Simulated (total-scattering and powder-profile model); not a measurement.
# Pair distribution function of Al

Aluminum in the cubic space group Fm3̄m; a = 4.050 Å. Total scattering of X-rays by this structure would give the G(r) below, computed and cut at Q = 18 Å⁻¹.

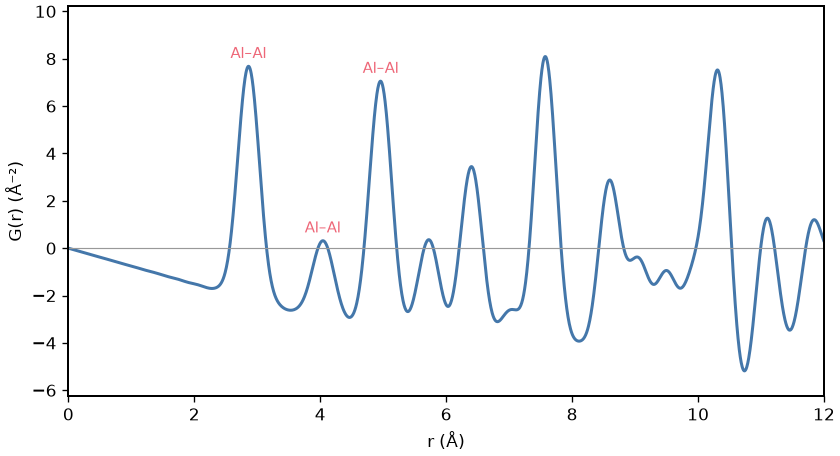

Al–Al pairs make the first peak, at 2.86 Å. In the structure Al has 12 Al neighbours at 2.86 Å. Next come Al–Al pairs at 4.05 Å. Below the first distance there are no pairs, so G(r) falls along −4πρ₀r, here with ρ₀ = 0.060 atoms/Å³.
